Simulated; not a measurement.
# Spin waves in MnS

MnS, cubic, space group Fm3̄m (No. 225); a = 5.209 Å. Magnons computed with PBEsol with a Hubbard term (U − J = 4.0 eV on Mn, a chosen value on which the result depends), from exchange couplings between the atomic moments.

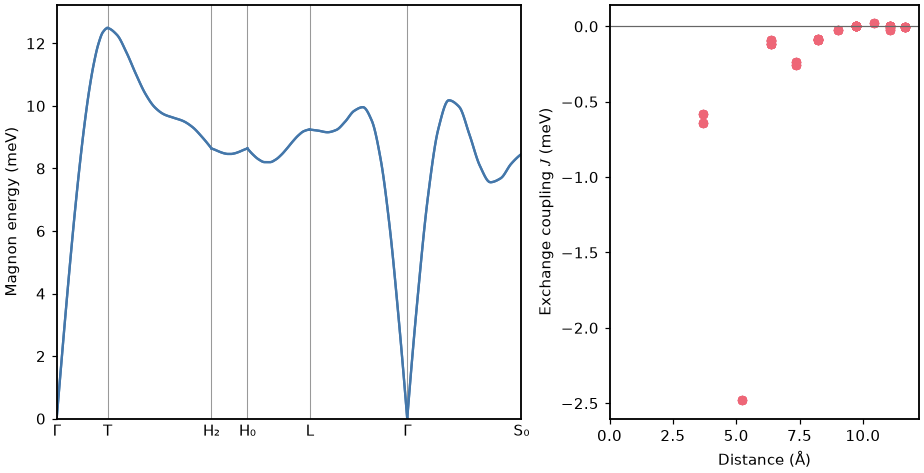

The order computed is antiferromagnetic, with moments of 4.41 μB on Mn. It is the lowest of the few orders that were tried for this material, which needn't be the order found in nature. Two branches, one for each magnetic atom of the cell and coinciding, reach up to 12.5 meV, at T. From Γ towards T the energy starts out roughly in proportion to the wavevector, as it should in an antiferromagnet. The right-hand panel shows the strongest couplings. The largest, −2.5 meV between Mn atoms 5.21 Å apart, favours antiparallel moments. Energies are minus the sum of J e·e′ over all pairs, each counted twice, with unit vectors e. The energy of a magnon is set by couplings divided by the moment that turns. Here that is 4.9 μB an atom, more than the 4.4 μB inside the region counted as the atom: part of the spin density lies outside it. The path runs in the Brillouin zone of the magnetic cell, which is smaller than that of the crystal. Spin–orbit coupling, which would open a small gap at Γ, is left out.

Run time: 2.9 min on 4 threads of Arm Neoverse V1, shared host (SCF, exchange couplings and bands, from a saved state, PBEsol+U, spin-polarised, MnS, 4 atoms, k-mesh 10×10×5, cutoff 420 eV). The earlier runs whose files it reads are not counted.
